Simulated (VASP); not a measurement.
# CaO: projected density of states

Lime (CaO), cubic, space group Fm3̄m (No. 225), a = 4.792 Å. Calculated in VASP with the PBE functional (12 × 12 × 12 k-points). The curves are smoothed (Gaussian, σ = 0.1 eV). Projections count the spheres around the atoms, so they don't add up to the total; percentages are shares of the projected part. Zero is the top of the valence band.

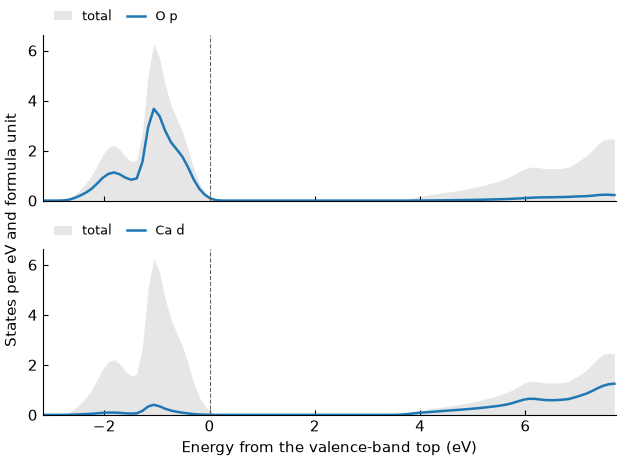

## Read from the plot

1. Read off the gap.
2. What are the lowest empty states made of?
3. Where in the plot is the highest peak of filled states, and what makes it?

## Answers

1. About 3.6 eV.
2. Almost purely Ca d (91 %), counted over 1.5 eV from the edge.
3. Near −1.1 eV; mostly O p (87 %).

PBE as a rule gives too small a gap.

Run time: 12 s on 2 MPI ranks of Intel Xeon Platinum 8488C (Sapphire Rapids), shared host (VASP, SCF and DOS, PBE+D3(BJ), CaO, 2 atoms, k-mesh 12×12×12, cutoff 520 eV).
